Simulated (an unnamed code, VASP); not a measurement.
# CdSe (Cadmoselite) in two plane-wave programs

Aim: how closely do two programs agree when they are given the same cell, functional and k mesh? Other levels of theory on this material are compared in a session of their own. Valence electrons are named where the data sets of a main pair hold unlike numbers.

Program: the unnamed code. Level of theory: plane waves, with VASP 6.6.1 beside it; band structure at r2SCAN. Results are calculated unless marked as measured.

### Step 1. The starting structure

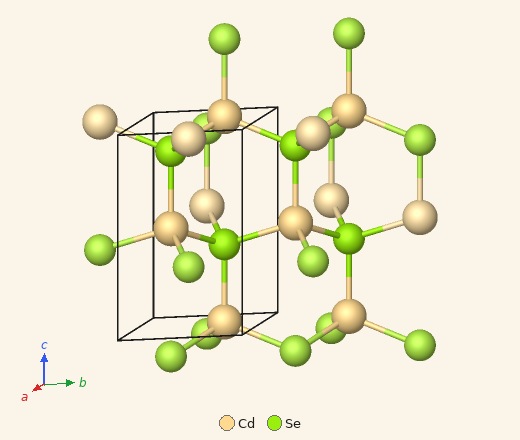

The starting structure, seen slightly off an axis (cadmium orange, selenium green). 1×2×1 cells are drawn. Some periodic images of atoms are drawn too.

### Step 2. The unnamed code: band structure, r2SCAN

The unnamed code runs on its default PAW (the set named soft_2) files.

Levels along a path test the potential and the projectors away from the mesh points.

input.yaml

```yaml
crystal:
  lattice:
    - [4.299, 0.0, 0.0]
    - [-2.1495, 3.7230432109, 0.0]
    - [0.0, 0.0, 7.01]
  atoms:
    - { symbol: Cd, position: [0.3333333333, 0.6666666667, 0.0] }
    - { symbol: Cd, position: [0.6666666667, 0.3333333333, 0.5] }
    - { symbol: Se, position: [0.3333333333, 0.6666666667, 0.37679] }
    - { symbol: Se, position: [0.6666666667, 0.3333333333, 0.87679] }
hamiltonian:
  xc: r2scan
  pseudopotentials: { kind: paw }
kpoints:
  mp_grid: { grid: [4, 4, 2] }
  band_path:
    path:
      - [0.0, 0.0, 0.0]
      - [0.13333, 0.0, 0.0]
      - [0.3, 0.0, 0.0]
      - [0.46667, 0.0, 0.0]
      - [0.46667, 0.06667, 0.0]
      - [0.41111, 0.17778, 0.0]
      - [0.35556, 0.28889, 0.0]
      - [0.28889, 0.28889, 0.0]
      - [0.17778, 0.17778, 0.0]
      - [0.06667, 0.06667, 0.0]
      - [0.0, 0.0, 0.03333]
      - [0.0, 0.0, 0.2]
      - [0.0, 0.0, 0.36667]
      - [0.0, 0.0, 0.5]
      - [0.16667, 0.0, 0.5]
      - [0.3, 0.0, 0.5]
      - [0.46667, 0.0, 0.5]
      - [0.46667, 0.06667, 0.5]
      - [0.41111, 0.17778, 0.5]
      - [0.35556, 0.28889, 0.5]
      - [0.28889, 0.28889, 0.5]
      - [0.17778, 0.17778, 0.5]
      - [0.06667, 0.06667, 0.5]
      - [0.5, 0.0, 0.46667]
      - [0.5, 0.0, 0.3]
      - [0.5, 0.0, 0.13333]
      - [0.33333, 0.33333, 0.0]
      - [0.33333, 0.33333, 0.16667]
      - [0.33333, 0.33333, 0.33333]
      - [0.33333, 0.33333, 0.5]
    npoints: 1
scf:
  occupations: { method: gaussian, width: 0.02 }
  n_extra_bands: 8
output:
  forces: true
  stress: true
  eigenvalues: true
```

Started as:

```sh
$ dft run input.yaml --threads 2 --pin off --max-ram 4608MiB --backend cpu --events-out ev --progress --plain --runs-dir out
```

Numbers of over 12 decimals in the logs are rounded to 6 here.

The log of the run:

```text
scf.n_extra_bands = 8 over 36 filled bands (N_el = 72.0): the run solves 44 bands
Engine: dft, x86_64-unknown-linux-gnu
Pseudopotentials: kind: paw
Pseudopotential: Cd, paw, valence charge 20, recommended cutoff 500 eV (meta_gga), Cd.paw
Pseudopotential: Se, paw, valence charge 16, recommended cutoff 500 eV (meta_gga), Se.paw
Functional definition: r2SCAN
  parameter k0 = 0.174
  parameter k1 = 0.065
  parameter a1 = 4.9479
  exchange = r2scan_x(k0 = k0, k1 = k1, a1 = a1)
  correlation = r2scan_c
Crystal: 4 atoms, lattice volume = 112.198 Å³
Basis set: ecut = 500 eV, 2851 PW (Γ), exchange–correlation on 128×128×216 points (64 copies of the dense FFT grid, shifted against one another)
Bands: 44, of which v1, the nominal top of the filled ones, is band 36 counted from 1 (35 counted from 0)
Symmetry: 12 space group operations
Space group: P63mc (ITA 186), of the structure as read, at distance tolerance 4.8e-5 Å
k-points: 8 of 32
Non-local potential: Cd, projectors of the file, l = 0: 3, l = 1: 2, l = 2: 2, l = 3: 1
Non-local potential: Se, projectors of the file, l = 0: 2, l = 1: 2, l = 2: 3, l = 3: 1
PAW form: soft (Blöchl's): semilocal exchange-correlation on the pseudo side does not see the compensation charge
PAW frozen core: Cd, regenerated for the run's functional (the file was generated under x = pbe(κ = 0.804, μ = 0.219515), c = pbe(β = 0.066725))
PAW frozen core: Se, regenerated for the run's functional (the file was generated under x = pbe(κ = 0.804, μ = 0.219515), c = pbe(β = 0.066725))
PAW one-centre angular grid: Cd, 590 points (default); XC on 160 Gauss nodes
PAW one-centre angular grid: Se, 590 points (default); XC on 160 Gauss nodes
Initial density: superposition of atomic densities (neutral atoms: chi_scale 0, normalization atom), corrected by the library's trained network
Initial wavefunctions: pseudopotential atomic-orbital guess
Functional: x = r2scan, c = r2scan; τ floored in thin density (d = 2e-4 eV/Å³)
SCF iter   1: F=—  HF=-27495.595711 eV  |F-HF|=—  |Δ(HF+E_count)|=         —  Δρ=5.53e-3  dr2=2.33e-2  dr2_τ=3.17e-2  ethr=1.77e-3  ⟨swp⟩=6.5  Hψ=1316  notcnv=0
preconditioner: auto → Resta (q_TF=auto, 2.534 Å⁻¹)  ε∞=3.7  [insulator: Δε(μ)=1.179 eV  Ē_g=12.850 eV  σ=0.020 eV  W_gap=1.00  n_scr=34 (ndim 8)  ℏωp=21.0 eV  f_vac=0.201  D(μ)=0.00/eV (n_scr^D=0)  ε∞_Penn≈3.7]
SCF iter   2: F=—  HF=-27495.611872 eV  |F-HF|=—  |Δ(HF+E_count)|=   1.62e-2  Δρ=3.05e-3  dr2=5.93e-3  dr2_τ=1.04e-3  ethr=3.24e-5  ⟨swp⟩=2.6  Hψ=697  notcnv=0  defer=23
SCF iter   3: F=—  HF=-27495.613868 eV  |F-HF|=—  |Δ(HF+E_count)|=   2.00e-3  Δρ=9.52e-4  dr2=8.26e-4  dr2_τ=6.16e-5  ethr=8.23e-6  ⟨swp⟩=2.1  Hψ=438  notcnv=0  defer=23
SCF iter   4: F=—  HF=-27495.614165 eV  |F-HF|=—  |Δ(HF+E_count)|=   2.97e-4  Δρ=1.95e-4  dr2=3.53e-5  dr2_τ=2.60e-6  ethr=1.15e-6  ⟨swp⟩=2.8  Hψ=623  notcnv=0  defer=23
SCF iter   5: F=—  HF=-27495.614219 eV  |F-HF|=—  |Δ(HF+E_count)|=   5.36e-5  Δρ=6.59e-5  dr2=6.03e-6  dr2_τ=1.58e-7  ethr=4.91e-8  ⟨swp⟩=2.8  Hψ=601  notcnv=0  defer=23
SCF iter   6: F=—  HF=-27495.614222 eV  |F-HF|=—  |Δ(HF+E_count)|=   3.17e-6  Δρ=1.68e-5  dr2=2.68e-7  dr2_τ=8.57e-9  ethr=8.38e-9  ⟨swp⟩=2.0  Hψ=473  notcnv=0  defer=23
SCF iter   7: F=-27495.614222 eV  HF=-27495.614222 eV  |F-HF|=1.24e-8  |Δ(HF+E_count)|=   1.75e-7  Δρ=3.84e-6  dr2=1.62e-8  dr2_τ=9.35e-10  ethr=1.39e-10  ⟨swp⟩=8.6  Hψ=1522  notcnv=0
SCF 1 converged in 7 iterations: F = -27495.614222 eV  dr2 = 1.62e-8
  greatest PAW one-centre occupation: 1.001 electrons in one spin orbital (limit 2), on the Cd atom at site 1 (counted from 0), in its partial waves of l = 1
NSCF: frozen V_eff on 30 k-points
SCF converged after 7 iterations
Free energy (F): -27495.614222 eV
Harris-Foulkes:  -27495.614222 eV  (|F-HF|=1.24e-8)
Internal energy: -27495.614222 eV  (E = F + TS)
E sigma→0 (E₀):  -27495.614222 eV
Fermi energy:    7.817021 eV
--- Per-component energies (eV) ---
  E_band       = -1852.542345
  E_kinetic    = 1249.864771
  E_local      = -12770.999303  (includes V_loc(G=0)·N_el)
  E_nonlocal   = -1121.560241
  E_hartree    = 6079.049726
  E_xc         = -533.909167
  E_vxc        = -704.161395  (∫ρ·V_xc dr)
  E_paw        = -12062.531314  (= ΣΔE_a)
  E_vpaw       = -708.832723  (= ΣTr[D̂ρ^β])
  E_aug_tail   = -0.000412  (compensation charges beyond the density's cutoff)
  E_vtau       = 45.038303  (kinetic-family band-sum trace: ∫τ·v_τ [+ j·A + Jᵃ·Aᵃ] dr)
  E_ewald      = -8330.869200
  E_core_change = -4.659082  (= ΣΔE_core)
  E_smearing   = -0.000000  (= −TS)
  E_closure    = -0.000000  (closes the sum)
  Σ components = -27495.614222   (vs F -27495.614222, Δ=0.00e0)
--- Forces (eV/Å), atoms counted from 1 ---
  atom   1  Cd     0.00000000    -0.00000000     0.04652976
  atom   2  Cd    -0.00000000     0.00000000     0.04652976
  atom   3  Se     0.00000000    -0.00000000    -0.04654664
  atom   4  Se     0.00000000     0.00000000    -0.04654664
  max |Σ_I F_I| component: 3.38e-5 eV/Å
--- Stress (GPa, compression-positive) ---
        1.800700       0.000000       0.000000
        0.000000       1.800700       0.000000
        0.000000       0.000000       1.330267
  P = ⅓ Tr σ = 1.6439 GPa (16.439 kbar)
--- Band table (eV; the first three rows and the last of 8) ---
  k-point 0: bands = [... 32 lower, 6.4613, 7.1894, 7.2319, 7.2319, 8.4020, 9.9003, 13.6253, 13.6253, ... 4 higher]
  k-point 1: bands = [... 32 lower, 6.8306, 6.8306, 6.8306, 6.8306, 10.0744, 10.0744, 13.5355, 13.5355, ... 4 higher]
  k-point 2: bands = [... 32 lower, 5.1345, 5.8455, 6.7200, 6.8371, 10.2826, 11.1499, 12.7926, 13.6041, ... 4 higher]
  k-point 7: bands = [... 32 lower, 5.1399, 5.1399, 6.0175, 6.0175, 11.4162, 11.4162, 13.1910, 13.1910, ... 4 higher]
```

It took 7.5 s on 2 threads of AMD EPYC 7B13 (Zen 3), shared host; peak memory 0.62 GiB.

### Step 3. VASP: band structure, r2SCAN

The same cell, functional, mesh and smearing now go to VASP, with its own data sets.

Lines of VASP's logs that name or quote its potential files are left out.

INCAR

```
SYSTEM = CdSe
PREC = Accurate
ENCUT = 400
EDIFF = 1E-06
NELM = 100
ISMEAR = 0
SIGMA = 0.02
LREAL = .FALSE.
ALGO = Normal
METAGGA = R2SCAN
LASPH = .TRUE.
NBANDS = 32
LORBIT = 11
LWAVE = .FALSE.
LCHARG = .FALSE.
KPAR = 4
NCORE = 2
```

POSCAR

```
CdSe
1.0
    4.2990000000      0.0000000000      0.0000000000
   -2.1495000000      3.7230432109      0.0000000000
    0.0000000000      0.0000000000      7.0100000000
Cd Se
2 2
Direct
    0.3333333333      0.6666666667      0.0000000000
    0.6666666667      0.3333333333      0.5000000000
    0.3333333333      0.6666666667      0.3767900000
    0.6666666667      0.3333333333      0.8767900000
```

KPOINTS

```
Automatic mesh
0
Gamma
4 4 2
0 0 0
```

KPOINTS_OPT

```
Line mode
16
Line-mode
Reciprocal
  0.00000000   0.00000000   0.00000000 GAMMA
  0.50000000   0.00000000   0.00000000 M

  0.50000000   0.00000000   0.00000000 M
  0.33333333   0.33333333   0.00000000 K

  0.33333333   0.33333333   0.00000000 K
  0.00000000   0.00000000   0.00000000 GAMMA

  0.00000000   0.00000000   0.00000000 GAMMA
  0.00000000   0.00000000   0.50000000 A

  0.00000000   0.00000000   0.50000000 A
  0.50000000   0.00000000   0.50000000 L

  0.50000000   0.00000000   0.50000000 L
  0.33333333   0.33333333   0.50000000 H

  0.33333333   0.33333333   0.50000000 H
  0.00000000   0.00000000   0.50000000 A

  0.50000000   0.00000000   0.50000000 L
  0.50000000   0.00000000   0.00000000 M

  0.33333333   0.33333333   0.00000000 K
  0.33333333   0.33333333   0.50000000 H
```

The projector-augmented-wave data sets are Cd and Se (PBE family, release 64).

Started as:

```sh
$ mpirun -np 8 vasp_std
```

The log of the run:

```text
[banner, memory and clock lines left out]
running    8 mpi-ranks, on    1 nodes
 distrk:  each k-point on    2 cores,    4 groups
 distr:  one band on    2 cores,    1 groups

 POSCAR found type information on POSCAR CdSe
 POSCAR found :  2 types and       4 ions
|                                                                             |
|               ----> ADVICE to this user running VASP <----                  |
|                                                                             |
|     You enforced a specific xc type in the INCAR file but a different       |
|     [... a line on the potential file left out ...]
|     I HOPE YOU KNOW WHAT YOU ARE DOING!                                     |
|                                                                             |

 LDA part: xc-table for (None), standard interpolation
 POSCAR, INCAR and KPOINTS ok, starting setup
 FFT: planning ... GRIDC
 FFT: planning ... GRID_SOFT
 FFT: planning ... GRID
 WAVECAR not read
 entering main loop
       N       E                     dE             d eps       ncg     rms          rms(c)
DAV:   1     0.143367697154E+03    0.14337E+03   -0.14857E+04   512   0.846E+02
DAV:   2    -0.713909419894E+02   -0.21476E+03   -0.20589E+03   600   0.246E+02
DAV:   3    -0.814524255223E+02   -0.10061E+02   -0.10015E+02   624   0.555E+01
DAV:   4    -0.815053592272E+02   -0.52934E-01   -0.52930E-01   560   0.398E+00
DAV:   5    -0.815057050039E+02   -0.34578E-03   -0.34578E-03   624   0.286E-01    0.851E+00
DAV:   6    -0.717969763777E+02    0.97087E+01   -0.59376E+00   536   0.237E+01    0.108E+01
DAV:   7    -0.717496060665E+02    0.47370E-01   -0.40684E-01   576   0.436E+00    0.803E+00
DAV:   8    -0.717555550079E+02   -0.59489E-02   -0.22966E-01   536   0.370E+00    0.168E+00
DAV:   9    -0.717616873893E+02   -0.61324E-02   -0.28010E-02   584   0.935E-01    0.265E-01
DAV:  10    -0.717615360259E+02    0.15136E-03   -0.26537E-03   592   0.347E-01    0.117E-01
DAV:  11    -0.717616512850E+02   -0.11526E-03   -0.86210E-04   576   0.208E-01    0.509E-02
DAV:  12    -0.717616602346E+02   -0.89496E-05   -0.37835E-05   616   0.515E-02    0.353E-02
DAV:  13    -0.717616609202E+02   -0.68560E-06   -0.31741E-05   568   0.455E-02    0.669E-03
DAV:  14    -0.717616620295E+02   -0.11093E-05   -0.22190E-06   448   0.111E-02    0.522E-03
DAV:  15    -0.717616618178E+02    0.21168E-06   -0.10844E-07   264   0.218E-03
   1 F= -.71761662E+02 E0= -.71761662E+02  d E =-.259801E-12
 Start KPOINTS_OPT (optional k-point list driver)
k-point batch [1-8\144]
       N       E                     dE             ncg
DAV:   1     0.218139513728E+03   -0.87997E+03      512
DAV:   2    -0.152544621434E+04   -0.17436E+04      608
DAV:   3    -0.160691408254E+04   -0.81468E+02      568
DAV:   4    -0.160737286565E+04   -0.45878E+00      576
DAV:   5    -0.160737603882E+04   -0.31732E-02      576
DAV:   6    -0.160737608708E+04   -0.48255E-04      600
DAV:   7    -0.160737608809E+04   -0.10070E-05      496
DAV:   8    -0.160737608812E+04   -0.38440E-07      384
[...]
k-point batch [137-144\144]
       N       E                     dE             ncg
DAV:   1     0.828527684316E+02   -0.82076E+04      512
DAV:   2    -0.162698510388E+04   -0.17098E+04      608
DAV:   3    -0.170326404156E+04   -0.76279E+02      616
DAV:   4    -0.170363768666E+04   -0.37365E+00      584
DAV:   5    -0.170364027741E+04   -0.25908E-02      640
DAV:   6    -0.170364031390E+04   -0.36484E-04      568
DAV:   7    -0.170364031455E+04   -0.64928E-06      568
```

Hardware: 8 MPI ranks of AMD EPYC 7R43 (Zen 3), shared host.

Parts of OUTCAR (step 3):

```text
ion  position               nearest neighbor table
   1  0.333  0.667  0.000-   4 2.63   4 2.63   4 2.63   3 2.64
   2  0.667  0.333  0.500-   3 2.63   3 2.63   3 2.63   4 2.64
   3  0.333  0.667  0.377-   2 2.63   2 2.63   2 2.63   1 2.64
   4  0.667  0.333  0.877-   1 2.63   1 2.63   1 2.63   2 2.64

  LATTYP: Found a hexagonal cell.
 ALAT       =     4.2990000000
 C/A-ratio  =     1.6306117702

 Subroutine GETGRP returns: Found 12 space group operations
 (whereof  6 operations were pure point group operations)

The static configuration has the point symmetry C_3v.
 The point group associated with its full space group is C_6v.

 Found      8 irreducible k-points:

   k-points           NKPTS =      8   k-points in BZ     NKDIM =      8   number of bands    NBANDS=     32

   dimension x,y,z NGX =    28 NGY =   28 NGZ =   48
   dimension x,y,z NGXF=    56 NGYF=   56 NGZF=   96

   ENCUT  =  400.0 eV  29.40 Ry    5.42 a.u.   7.01  7.01 11.43*2*pi/ulx,y,z

   NELECT =      36.0000    total number of electrons

 k-points in reciprocal lattice and weights: Automatic mesh
   0.00000000  0.00000000  0.00000000       0.031
   0.25000000  0.00000000  0.00000000       0.188
   0.50000000  0.00000000  0.00000000       0.094
   0.25000000  0.25000000  0.00000000       0.188
   0.00000000  0.00000000  0.50000000       0.031
   0.25000000  0.00000000  0.50000000       0.188
   0.50000000  0.00000000  0.50000000       0.094
   0.25000000  0.25000000  0.50000000       0.188

 average (electrostatic) potential at core
       1 -45.5157       2 -45.5157       3 -60.8202       4 -60.8202

 E-fermi :   0.7725

 k-point     1 :       0.0000    0.0000    0.0000
  band No.  band energies     occupation
    ...
     14      -0.0955      2.00000
     15      -0.0955      2.00000
     16       0.6371      2.00000
     17       0.6793      2.00000
     18       0.6793      2.00000
     19       1.8378      0.00000
     20       3.3352      0.00000
     21       7.0501      0.00000
     22       7.0501      0.00000
     23       7.3588      0.00000
    ...

 k-point     2 :       0.2500    0.0000    0.0000
  band No.  band energies     occupation
    ...
     14      -1.8578      2.00000
     15      -1.4270      2.00000
     16      -0.7142      2.00000
     17       0.1650      2.00000
     18       0.2824      2.00000
     19       3.7250      0.00000
     20       4.5851      0.00000
     21       6.2406      0.00000
     22       7.0413      0.00000
     23       7.6554      0.00000
    ...

 k-point     3 :       0.5000    0.0000    0.0000
  band No.  band energies     occupation
    ...
     14      -2.9859      2.00000
     15      -2.0232      2.00000
     16      -1.2245      2.00000
     17      -0.6692      2.00000
     18      -0.1005      2.00000
     19       4.3650      0.00000
     20       4.3734      0.00000
     21       5.7617      0.00000
     22       7.3350      0.00000
     23       7.6282      0.00000
    ...

  Total        1.1764932      1.1764932      0.8432921      0.0000000      0.0000000      0.0000000
  in kB       16.8002780     16.8002780     12.0421788      0.0000000      0.0000000      0.0000000
  external PRESSURE =      15.2142449 kB  Pullay stress =       0.0000000 kB

  energy-cutoff  :      400.00
  volume of cell :      112.20
      direct lattice vectors                 reciprocal lattice vectors
     4.299000000  0.000000000  0.000000000     0.232612235  0.134298737  0.000000000
    -2.149500000  3.723043211  0.000000000     0.000000000  0.268597473  0.000000000
     0.000000000  0.000000000  7.010000000     0.000000000  0.000000000  0.142653352

 POSITION                                       TOTAL-FORCE (eV/Angst)
 -----------------------------------------------------------------------------------
     -0.00000      2.48203      0.00000         0.000000      0.000000      0.048438
      2.14950      1.24101      3.50500        -0.000000      0.000000      0.048438
     -0.00000      2.48203      2.64130         0.000000      0.000000     -0.048438
      2.14950      1.24101      6.14630         0.000000     -0.000000     -0.048438
 -----------------------------------------------------------------------------------
    total drift:                                0.000000      0.000000     -0.003961

  FREE ENERGIE OF THE ION-ELECTRON SYSTEM (eV)
  ---------------------------------------------------
  free  energy   TOTEN  =       -71.7616618178 eV

  energy  without entropy=      -71.7616618178  energy(sigma->0) =      -71.76166182

 total charge
# of ion       s       p       d       tot
------------------------------------------
    1        0.419   0.309   9.570  10.299
    2        0.419   0.309   9.570  10.299
    3        1.435   2.463   0.022   3.920
    4        1.435   2.463   0.022   3.920
--------------------------------------------------
tot          3.708   5.545  19.184  28.437

[... 3 further parts left out ...]
```

The run ends at a pressure of 1.52 GPa, with forces up to 0.048 eV/Å.

### Step 4. Comparison

Known differences besides the potentials themselves: VASP keeps PBE cores, the unnamed code makes them for the functional; the data sets hold 72 valence electrons in the unnamed code (on its default PAW (the set named soft_2) files) and 36 in VASP; the cutoff is 500 eV in the unnamed code and 400 eV in VASP. Total energies have different zeros and are not compared.

Compared:

| quantity | unnamed code | VASP | difference |
| --- | --- | --- | --- |
| pressure (GPa) | 1.64 | 1.52 | +0.12 |
| gap over the path points (eV) | 1.170 | 1.159 | +0.012 |

Forces (eV/Å; atoms numbered as in POSCAR):

| atom | unnamed code x, y, z | VASP x, y, z |
| --- | --- | --- |
| Cd1 | 0.000, 0.000, 0.047 | 0.000, 0.000, 0.048 |
| Cd2 | 0.000, 0.000, 0.047 | 0.000, 0.000, 0.048 |
| Se3 | 0.000, 0.000, -0.047 | 0.000, 0.000, -0.048 |
| Se4 | 0.000, 0.000, -0.047 | 0.000, 0.000, -0.048 |

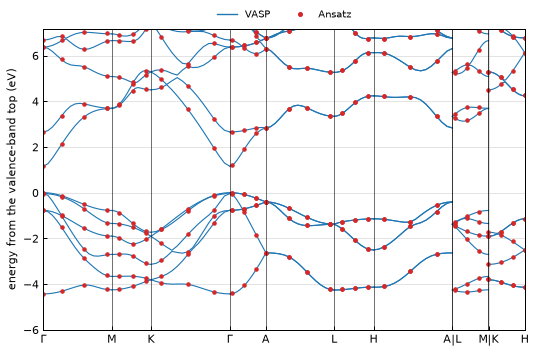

Bands from VASP (lines) and levels from the unnamed code (dots). Dots without a line are higher empty bands that the VASP plot leaves out.

Levels at points of the path, from each program's valence-band top (eV; 4 filled, then empty):

| k (reciprocal lattice) | unnamed code | VASP |
| --- | --- | --- |
| 0.000 0.000 0.000 | -0.77 -0.04 0.00 0.00 1.17 2.67 6.39 | -0.78 -0.04 0.00 0.00 1.16 2.66 6.37 |
| 0.133 0.000 0.000 | -1.00 -0.99 -0.17 -0.13 2.12 3.37 5.83 | -1.00 -1.00 -0.18 -0.13 2.12 3.36 5.82 |
| 0.300 0.000 0.000 | -2.48 -1.55 -0.71 -0.52 3.33 3.90 5.51 | -2.49 -1.56 -0.71 -0.52 3.32 3.88 5.51 |
| 0.467 0.000 0.000 | -2.71 -1.88 -1.31 -0.77 3.69 3.72 5.11 | -2.72 -1.89 -1.32 -0.77 3.68 3.70 5.10 |
| 0.467 0.067 0.000 | -2.68 -1.99 -1.36 -0.88 3.83 3.89 5.05 | -2.69 -1.99 -1.37 -0.89 3.83 3.88 5.04 |
| 0.411 0.178 0.000 | -2.75 -2.23 -1.50 -1.33 4.46 4.77 4.84 | -2.77 -2.24 -1.51 -1.34 4.46 4.77 4.82 |
| 0.356 0.289 0.000 | -3.08 -2.04 -1.76 -1.69 4.54 5.14 5.34 | -3.09 -2.05 -1.77 -1.70 4.52 5.15 5.34 |
| 0.289 0.289 0.000 | -2.95 -2.22 -1.61 -1.57 4.61 4.95 5.37 | -2.96 -2.23 -1.62 -1.58 4.60 4.95 5.37 |
| 0.178 0.178 0.000 | -2.58 -1.83 -0.80 -0.71 3.66 4.69 5.54 | -2.59 -1.84 -0.81 -0.71 3.66 4.68 5.53 |
| 0.067 0.067 0.000 | -1.01 -0.77 -0.14 -0.11 1.96 3.24 5.94 | -1.02 -0.77 -0.14 -0.11 1.96 3.23 5.92 |

The forces differ by 1.1 meV/Å r.m.s., which is 3.9 % of the r.m.s. force of 0.028 eV/Å (both taken over all components). Among the levels compared at these points, filled levels agree within 14 meV and empty ones within 23 meV. The unnamed code's pressure holds a Pulay correction of 0.04 GPa; VASP's holds none.

### Step 5. What came out

```
largest difference of a filled level at the path points (band structure, r2SCAN) : 14 meV
```

In words: The largest difference of a filled level at the path points is 14 meV (band structure, r2SCAN), within the 80 meV picked in this series as the mark of a large difference. The data sets hold unlike numbers of valence electrons (72 in the unnamed code and 36 in VASP), so part of the differences comes from the potentials. 5 further runs of this series are not shown here. Such differences can come from data sets, numerical settings and the points named under the comparisons, not from the functional's error against experiment.

[Lines on the potential files, build, host, timing and source positions are cut from VASP's logs without a mark.]

[Logs are printed without paths, hosts, clocks, repeated set-up lines and the standing remarks that a program may print on its own settings, such as how far it seeks lower states.]

[Hosts, paths, dates, database ids (printed as entryN), source tags and the programs' standing remarks are cut or masked in the printed files.]
